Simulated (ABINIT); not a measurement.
# Match the bands to the compounds

GaP and GaAs in one structure type (F4̄3m), both computed with PBE in ABINIT. They differ in one element alone, P and As, which stand in one column of the periodic table. Each panel has its zero at its own valence-band top.

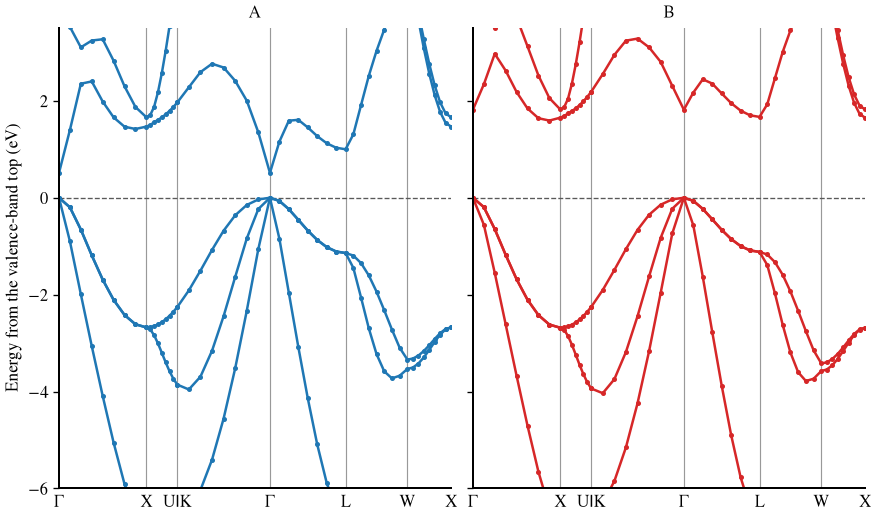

**Which panel shows which compound? The gap falls down the column in these runs.**

A is GaAs and B is GaP.

| compound | a (Å) | gap on the path (eV) | kind | valence top | conduction bottom |
| --- | --- | --- | --- | --- | --- |
| GaP | 5.45 | 1.59 | indirect | Γ | between X and Γ (about 12 % of the way from X) |
| GaAs | 5.65 | 0.51 | direct | Γ | Γ |

GaP is indirect and GaAs is direct. Spin–orbit coupling is left out, which matters most for the heaviest of them.

Measured cost of this study's runs, whether or not they are used above (ABINIT, PBE, 2 atoms), on shared hosts:

| run | formula | k-mesh | cutoff | hardware | wall time |
| --- | --- | --- | --- | --- | --- |
| SCF | GaP | 6×6×6 | 36 Ha | 4 MPI ranks of Intel Xeon 6975P-C (Granite Rapids) | 8.4 s |
| bands | GaP | – | 36 Ha | 4 MPI ranks of Intel Xeon 6975P-C (Granite Rapids) | 10 s |
| SCF | GaAs | 6×6×6 | 38 Ha | 4 MPI ranks of Intel Xeon at 2.80GHz (Skylake/Cascade Lake) | 45 s |
| bands | GaAs | – | 38 Ha | 4 MPI ranks of Intel Xeon at 2.80GHz (Skylake/Cascade Lake) | 46 s |

Each time is that of one step. Some steps read the files of earlier runs, which need not all be listed here.
